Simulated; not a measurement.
Single-point calculation of ThGe$_{2}$

The run: single-point calculation of ThGe$_{2}$ (Cmmm, 6 atoms in the cell). Method and program: DFT, PBE, plane waves, PAW, no spin polarisation.

The structure derives from a Materials Project entry. Figures and captions count atoms from 1; the log counts them from 0 in places.

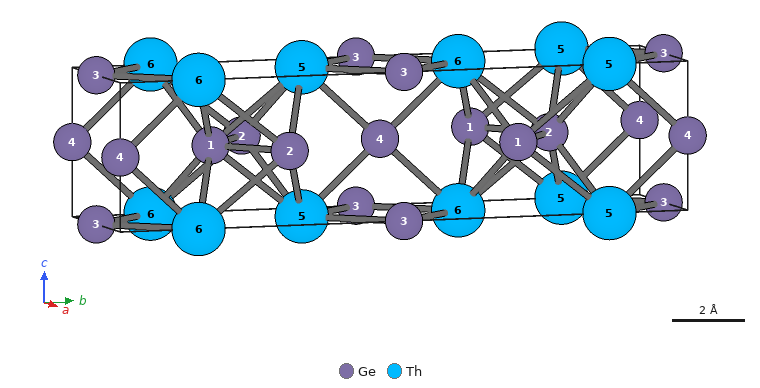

The structure as given in the input (ball-and-stick view of the cell 2 times as large as that of the calculation, set on its symmetry axes, seen slightly off an axis; atoms are numbered from 1 in the order of the input).

Results in brief

```json
{"quantity": "outcome", "value": "converged"}
{"quantity": "space group (tolerance 0.01 Å)", "value": "Cmmm (65)"}
{"quantity": "electrons treated", "value": "80"}
{"quantity": "free energy", "value": "−43651.0258 eV"}
{"quantity": "Fermi energy", "value": "12.689 eV"}
{"quantity": "pressure", "value": "−0.01 GPa"}
{"quantity": "largest force (length of the vector)", "value": "0.081 eV/Å"}
{"quantity": "hardware", "value": "8 threads of Arm Neoverse V2, 24 GiB of memory available, shared host"}
{"quantity": "wall time", "value": "7.1 s (CPU time 54 s)"}
{"quantity": "peak memory", "value": "0.99 GiB"}
```

Notes

Settings chosen away from the usual ones: kpoints.mp_grid.grid = [8, 8, 8]. Spin–orbit coupling is left out, which matters for Th.

The input
```yaml
crystal:
  lattice:
    - [2.0319186775, -8.3529613877, 0.0]
    - [2.0319186775, 8.3529613877, 0.0]
    - [0.0, 0.0, 4.1743405304]
  atoms:
    - { symbol: Ge, position: [0.2984722274, 0.7015277726, 0.5] }
    - { symbol: Ge, position: [0.7015277726, 0.2984722274, 0.5] }
    - { symbol: Ge, position: [0.5, 0.5, 0.0] }
    - { symbol: Ge, position: [0.0, 0.0, 0.5] }
    - { symbol: Th, position: [0.1378319821, 0.8621680179, 0.0] }
    - { symbol: Th, position: [0.8621680179, 0.1378319821, 0.0] }
basis:
  ecutwfc: 420
  ecutrho_ratio: 4
kpoints:
  mp_grid: { grid: [8, 8, 8] }
hamiltonian:
  xc: pbe
scf:
  occupations: { method: gaussian, width: 0.05 }
output:
  forces: true
  stress: true
  write_density: true
  write_potential: true
  elf: true
  volumetric_format: npy
```

Launch command:
```bash
dft run input.yaml --threads 8 --pin off --max-ram 12288MiB --backend cpu --events-out ev --progress --plain --runs-dir out
```

What the program printed
```
basis.fft_grid_basis auto: the FFT boxes are laid along the combinations [[1, 1, 0], [0, 1, 0], [0, 0, 1]] of the cell's own vectors, 4.064, 8.597 and 4.174 Å long. The dense box has 30×60×30 points. Along the cell's own vectors, as sized, it would have 60×60×30, 2.00 times as many. Of the 8 symmetry operations that the crystal satisfies within crystal.symmetry.tolerance (time reversal apart; of a slab, those that keep its plane) the dense box along the cell's own vectors carries 8, and the one as laid loses 4 of those. basis.fft_grid_basis: typed keeps the cell's own vectors: state it where this run's energies or levels are differenced outside the engine with another run's, or held beside a run that keeps those vectors. Those combinations have planes normal to reciprocal vector 3, as the cell's own vectors have. Each planar average written beside output.write_density, output.write_potential has a row for each plane of the box: 30. The volumetric files lie along those combinations, not along the cell's own vectors: a cube or XSF file states them, and fields.json those of NumPy files.
Engine: dft, aarch64-unknown-linux-gnu
Pseudopotentials: kind: paw
Pseudopotential: Ge, paw, valence charge 14, recommended cutoff 420 eV (normal), Ge.paw
Pseudopotential: Th, paw, valence charge 12, recommended cutoff 420 eV (normal), Th.paw
Functional definition: PBE
  parameter kappa = 0.804
  parameter beta = 0.06672455060314922
  exchange = pbe_x(kappa = kappa, mu = beta*pi^2/3)
  correlation = pbe_c(beta = beta)
Crystal: 6 atoms, lattice volume = 141.698 Å³
Basis set: ecut = 420 eV, 2769 PW (Γ), FFT grids on a1+a2, a2, a3, exchange–correlation on 60×120×60 points (8 copies of the dense FFT grid, shifted against one another)
Bands: 48, of which v1, the nominal top of the filled ones, is band 40 counted from 1 (39 counted from 0)
Symmetry: 8 space group operations
Space group: Cmmm (ITA 65), of the structure as read, at distance tolerance 5.2e-5 Å
k-points: 105 of 512
Non-local potential: Ge, projectors of the file, l = 0: 2, l = 1: 2, l = 2: 3, l = 3: 1
Non-local potential: Th, projectors of the file, l = 0: 3, l = 1: 2, l = 2: 2, l = 3: 3
PAW form: soft (Blöchl's): semilocal exchange-correlation on the pseudo side does not see the compensation charge
PAW one-centre angular grid: Ge, 590 points (default); XC on 64 Gauss nodes
PAW one-centre angular grid: Th, 590 points (default); XC on 64 Gauss nodes
Initial density: superposition of atomic densities (neutral atoms: chi_scale 0, normalization atom), corrected by the library's trained network
Initial wavefunctions: pseudopotential atomic-orbital guess
Functional: x = pbe(κ = 0.804, μ = 0.2195149727645171), c = pbe(β = 0.06672455060314922)
SCF iter   1: F=—  HF=-43651.025691 eV  |F-HF|=—  |Δ(HF+E_count)|=         —  Δρ=4.80e-3  dr2=3.71e-2  ethr=1.77e-3  ⟨swp⟩=5.4  Hψ=18196  notcnv=0
preconditioner: auto → Kerker (q_TF=auto, 2.480 Å⁻¹)  [metal: Δε(μ)=0.014 eV  Ē_g=18.220 eV  σ=0.050 eV  W_gap=0.15  n_scr=44 (ndim 8)  ℏωp=27.2 eV  f_vac=0.000  D(μ)=1.91/eV (n_scr^D=6)]
SCF iter   2: F=—  HF=-43651.025073 eV  |F-HF|=—  |Δ(HF+E_count)|=   6.18e-4  Δρ=2.93e-3  dr2=1.75e-2  ethr=4.64e-5  ⟨swp⟩=1.6  Hψ=6086  notcnv=0  defer=34
SCF iter   3: F=—  HF=-43651.025979 eV  |F-HF|=—  |Δ(HF+E_count)|=   9.06e-4  Δρ=5.31e-4  dr2=4.77e-4  ethr=2.19e-5  ⟨swp⟩=2.0  Hψ=6963  notcnv=0  defer=34
SCF iter   4: F=—  HF=-43651.025774 eV  |F-HF|=—  |Δ(HF+E_count)|=   2.05e-4  Δρ=2.65e-4  dr2=1.21e-4  ethr=5.97e-7  ⟨swp⟩=2.0  Hψ=8716  notcnv=0  defer=34
SCF iter   5: F=—  HF=-43651.025772 eV  |F-HF|=—  |Δ(HF+E_count)|=   1.40e-6  Δρ=9.45e-5  dr2=2.65e-5  ethr=1.52e-7  ⟨swp⟩=2.7  Hψ=8225  notcnv=0  defer=34
SCF iter   6: F=—  HF=-43651.025790 eV  |F-HF|=—  |Δ(HF+E_count)|=   1.79e-5  Δρ=2.42e-5  dr2=1.65e-6  ethr=3.31e-8  ⟨swp⟩=2.0  Hψ=6109  notcnv=0  defer=72
SCF iter   7: F=-43651.025790 eV  HF=-43651.025790 eV  |F-HF|=2.65e-8  |Δ(HF+E_count)|=   6.54e-8  Δρ=4.31e-6  dr2=4.82e-8  ethr=1.25e-10  ⟨swp⟩=15.0  Hψ=39738  notcnv=0
SCF 1 converged in 7 iterations: F = -43651.025790 eV  dr2 = 4.82e-8
  greatest PAW one-centre occupation: 0.998 electrons in one spin orbital (limit 2), on the Ge atom at site 3 (counted from 0), in its partial waves of l = 2
```

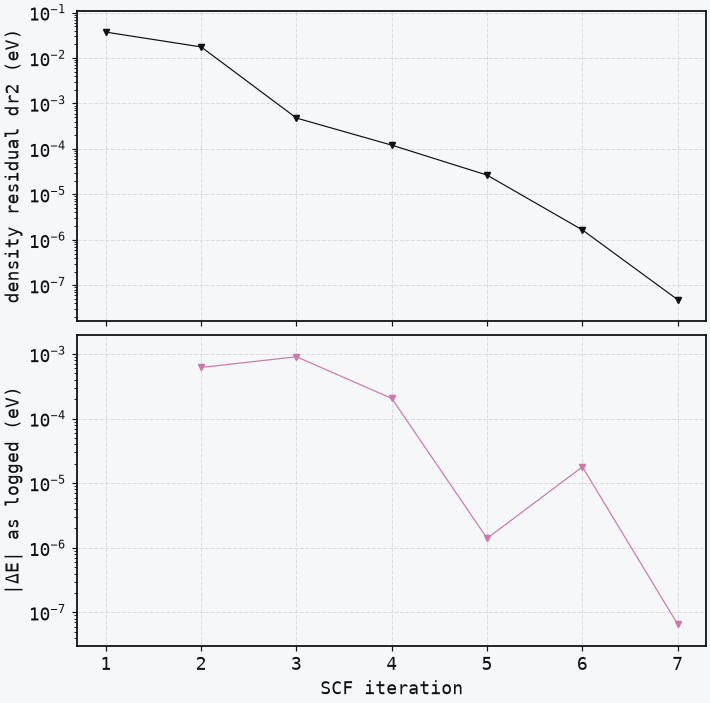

Convergence of the self-consistent field: density residual dr2 and size of the energy change against the SCF iteration. The residual falls at every step.

```
SCF converged after 7 iterations
Free energy (F): -43651.025790 eV
Harris-Foulkes:  -43651.025790 eV  (|F-HF|=2.65e-8)
Internal energy: -43651.023192 eV  (E = F + TS)
E sigma→0 (E₀):  -43651.024491 eV
Entropy (-TS):   -0.002598 eV (-0.433 meV/atom)
Fermi energy:    12.688540 eV
--- Per-component energies (eV) ---
  E_band       = -411.657372
  E_kinetic    = 895.226703
  E_local      = -9991.940576  (includes V_loc(G=0)·N_el)
  E_nonlocal   = 1985.745644
  E_hartree    = 4325.387244
  E_xc         = -1081.257846
  E_vxc        = -615.174806  (∫ρ·V_xc dr)
  E_paw        = -32171.912748  (= ΣΔE_a)
  E_vpaw       = -1336.294981  (= ΣTr[D̂ρ^β])
  E_aug_tail   = 0.001231  (compensation charges beyond the density's cutoff)
  E_ewald      = -7612.272843
  E_smearing   = -0.002598  (= −TS)
  E_closure    = 0.000000  (closes the sum)
  Σ components = -43651.025790   (vs F -43651.025790, Δ=0.00e0)
--- Forces (eV/Å), atoms counted from 1 ---
  atom   1  Ge     0.00000000    -0.02168225    -0.00000000
  atom   2  Ge    -0.00000000     0.02168225     0.00000000
  atom   3  Ge     0.00000000     0.00000000     0.00000000
  atom   4  Ge     0.00000000     0.00000000     0.00000000
  atom   5  Th    -0.00000000    -0.08082070     0.00000000
  atom   6  Th     0.00000000     0.08082070    -0.00000000
  max |Σ_I F_I| component: 1.26e-29 eV/Å
--- Stress (GPa, compression-positive) ---
       -0.058530      -0.000000       0.000000
       -0.000000      -0.081318       0.000000
        0.000000       0.000000       0.101109
  P = ⅓ Tr σ = -0.0129 GPa (-0.129 kbar)
--- Band table (eV; the first three rows and the last of 105) ---
  k-point 0: bands = ["-26.8171", "-26.8065", "-11.6458", "-11.5822", "-11.5105", "-11.5044", "-11.4876", "-11.4673", "-11.4539", "-11.4440", "-11.4361", "-11.4106", "-11.4036", "-11.3806", "-11.2745", "-11.2743", "-11.2603", "-11.2401", "-11.2151", "-11.1821", "-11.1764", "-11.1313", "-5.2152", "-4.7561", "-4.7013", "-4.6267", "-4.5573", "-4.5259", "1.7143", "3.4089", "5.6033", "7.8216", "10.0849", "10.3076", "10.3292", "10.5461", "10.7257", "11.2315", "11.3380", "12.4174", "13.3198", "13.5815", "13.8633", "14.5029", "14.5417", "14.5644", "14.7382", "14.9473"]
  k-point 1: bands = ["-26.8153", "-26.8048", "-11.6457", "-11.5824", "-11.5113", "-11.5040", "-11.4878", "-11.4671", "-11.4535", "-11.4446", "-11.4358", "-11.4050", "-11.4030", "-11.3780", "-11.2740", "-11.2736", "-11.2621", "-11.2384", "-11.2213", "-11.1827", "-11.1772", "-11.1327", "-5.1963", "-4.7856", "-4.7472", "-4.6953", "-4.5482", "-4.5184", "1.8929", "3.3964", "5.7936", "7.3369", "9.9583", "10.4705", "10.4730", "10.7088", "10.8387", "11.1746", "11.1867", "12.8265", "12.9328", "13.3369", "13.6170", "14.2793", "14.4172", "14.6302", "14.8082", "14.9066"]
  k-point 2: bands = ["-26.8110", "-26.8008", "-11.6454", "-11.5829", "-11.5134", "-11.5032", "-11.4882", "-11.4664", "-11.4527", "-11.4461", "-11.4353", "-11.4016", "-11.3896", "-11.3712", "-11.2727", "-11.2720", "-11.2668", "-11.2384", "-11.2342", "-11.1841", "-11.1793", "-11.1363", "-5.1509", "-4.9758", "-4.8551", "-4.7250", "-4.5260", "-4.5002", "2.3376", "3.3990", "6.2895", "6.3922", "9.6677", "10.2897", "10.5447", "10.6630", "11.1202", "11.1624", "11.9736", "12.4661", "12.9579", "13.0792", "13.5177", "13.9582", "14.2605", "14.5815", "14.7291", "14.8594"]
  k-point 104: bands = ["-26.8033", "-26.7969", "-11.6451", "-11.5836", "-11.5162", "-11.5021", "-11.4889", "-11.4655", "-11.4515", "-11.4481", "-11.4348", "-11.3996", "-11.3603", "-11.3584", "-11.2747", "-11.2719", "-11.2707", "-11.2696", "-11.2275", "-11.1863", "-11.1822", "-11.1418", "-5.2003", "-5.0996", "-4.9278", "-4.8545", "-4.5155", "-4.4527", "2.8561", "4.3912", "4.5445", "7.2131", "8.2587", "9.9882", "10.3025", "10.4369", "11.8983", "12.0908", "12.7189", "12.7538", "12.7545", "13.1325", "13.3441", "14.0564", "14.0988", "14.4275", "14.4810", "14.8319"]
```

File rho_z.tsv
```
# z_ang	rho[e/angstrom^3]
# format = dft-planar-average/11
# lattice	2.031918678	-8.352961388	0.000000000
# lattice	2.031918678	8.352961388	0.000000000
# lattice	0.000000000	0.000000000	4.174340530
# sites	6
# site	32	2.031918678	3.366707406	2.087170265
# site	32	2.031918678	-3.366707406	2.087170265
# site	32	2.031918678	0.000000000	0.000000000
# site	32	0.000000000	0.000000000	2.087170265
# site	90	2.031918678	6.050350939	0.000000000
# site	90	2.031918678	-6.050350939	0.000000000
0.000000	9.253645e-1
0.139145	8.333523e-1
0.278289	6.518237e-1
0.417434	5.096540e-1
0.556579	4.205901e-1
0.695723	3.521813e-1
0.834868	2.923374e-1
0.974013	2.481577e-1
1.113157	2.254728e-1
1.252302	2.255380e-1
1.391447	2.530391e-1
1.530592	3.261955e-1
1.669736	5.080855e-1
1.808881	8.934570e-1
1.948026	1.420317e0
2.087170	1.691625e0
2.226315	1.420317e0
2.365460	8.934570e-1
2.504604	5.080855e-1
2.643749	3.261955e-1
2.782894	2.530391e-1
2.922038	2.255380e-1
3.061183	2.254728e-1
3.200328	2.481577e-1
3.339472	2.923374e-1
3.478617	3.521813e-1
3.617762	4.205901e-1
3.756906	5.096540e-1
3.896051	6.518237e-1
4.035196	8.333523e-1
```

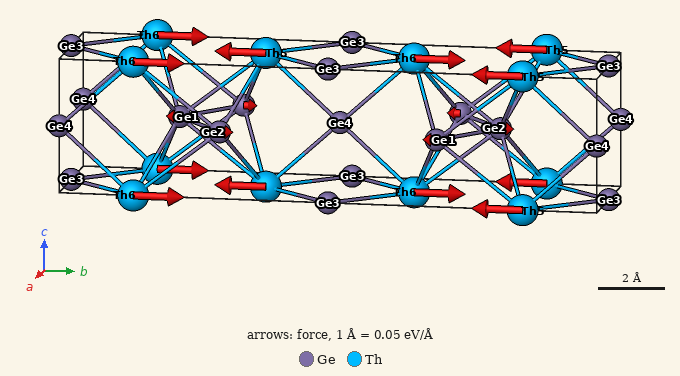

Forces on the atoms as red arrows (ball-and-stick view of the cell 2 times as large as that of the calculation, set on its symmetry axes, seen slightly off an axis; atoms are numbered from 1 in the order of the input). The largest act on Th5, Th6 (0.08 eV/Å). The geometry is not a stationary point of this energy.

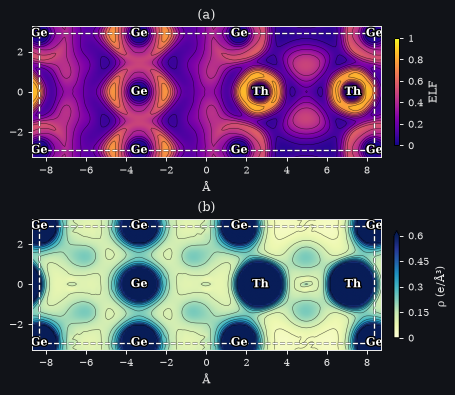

(a) electron localisation function; (b) valence charge density (pseudo) on the (101) plane of the conventional cell. The plane passes through Ge and Th nuclei. Away from the nuclei the density in this plane falls to 0.04 e/Å³ at its lowest. The strong features right at Th lie inside the PAW spheres (semicore, d or f shells) and say nothing about bonding. In a PAW calculation such maps are meaningful between the atoms, not at the nuclei.
